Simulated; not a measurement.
# TiS₂: electron bands

Two layers of TiS₂; a = 3.361 Å in the plane. These bands were calculated with the PBE functional (a plane-wave cutoff of 420 eV and 9 × 9 × 1 k-points). Zero is the Fermi level.

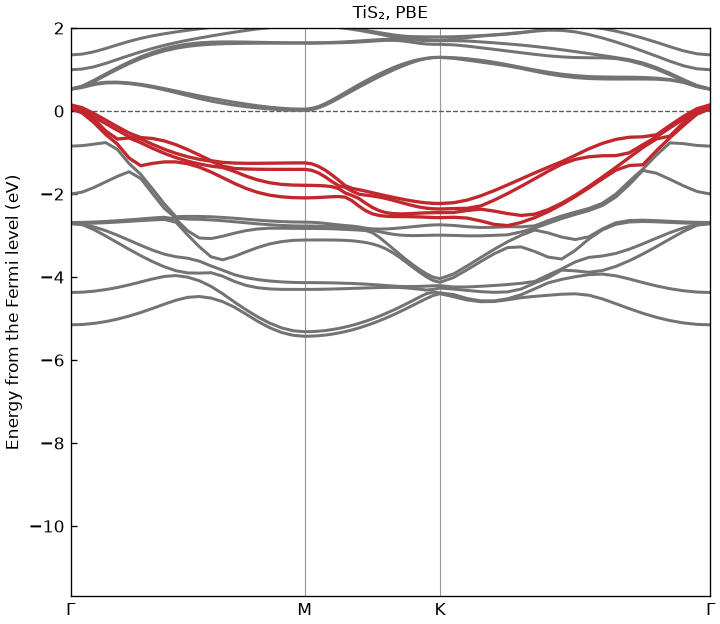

Four bands cross the Fermi level on these lines, so there is no gap. The lowest of them runs from −2.76 eV between K and Γ (about 25 % of the way from K) to 0.06 eV at Γ. Another, higher up, runs from −2.52 eV between K and Γ (about 30 % of the way from K) to 0.06 eV at Γ.

Measured cost: 8.4 s on 4 threads of Intel Xeon Platinum 8559C (Emerald Rapids), shared host (SCF and bands, PBE+D3(BJ), TiS2, 6 atoms, k-mesh 9×9×1, cutoff 420 eV).
